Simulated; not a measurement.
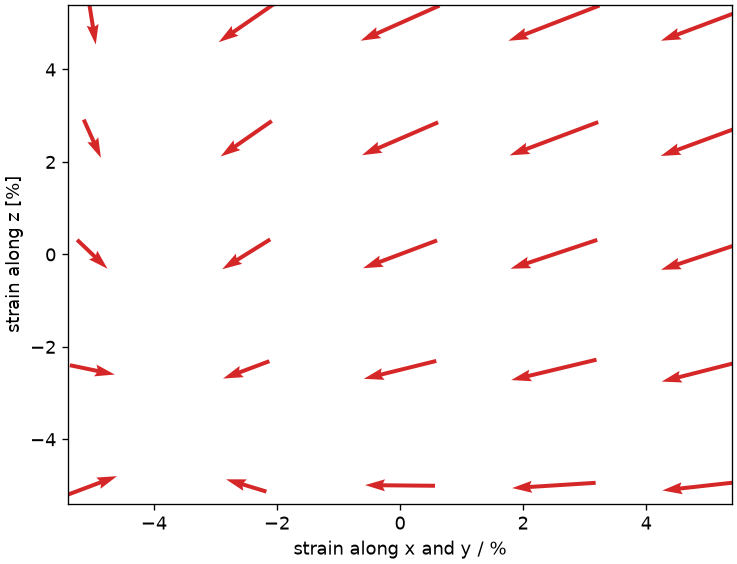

TlCl (Fm-3m, No. 225; 2 atoms in the cell). 
- The cell is strained homogeneously, by one strain along x and y and another along z, with fractional coordinates fixed (x, y and z along the cube axes).
- Coordinates scanned: (1) strain along x and y; (2) strain along z.
- The scan uses a 5 × 5 grid.
- Points are written as (first, second).
- The reference cell is the one listed in the database, not relaxed at this level.
- Method: DFT LDA, scalar-relativistic, plane waves, PAW. Settings: cutoff 420 eV, k-mesh 8×8×8, gaussian smearing 0.05 eV, no spin polarisation.

The picture shows arrows along the force (downhill), their lengths compressed.

The arrows alone are given. Where is the energy lowest?

The arrows converge at about (−3.8 %, −3.8 %) (read from the interpolated surface).

The energy map of the same scan:

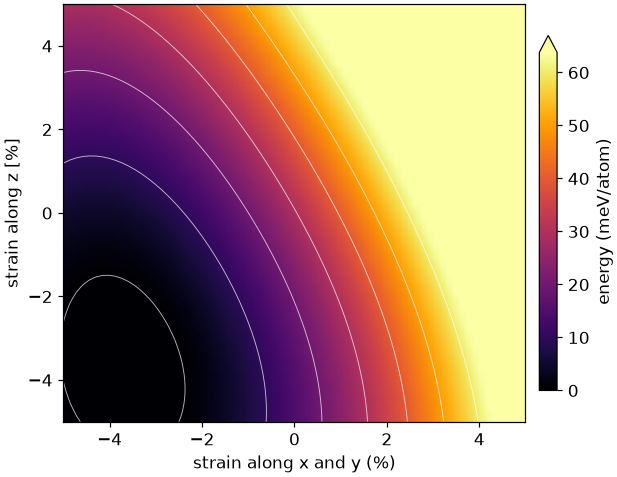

Energies are in meV/atom, from the lowest grid point; between grid points the surface is interpolated.
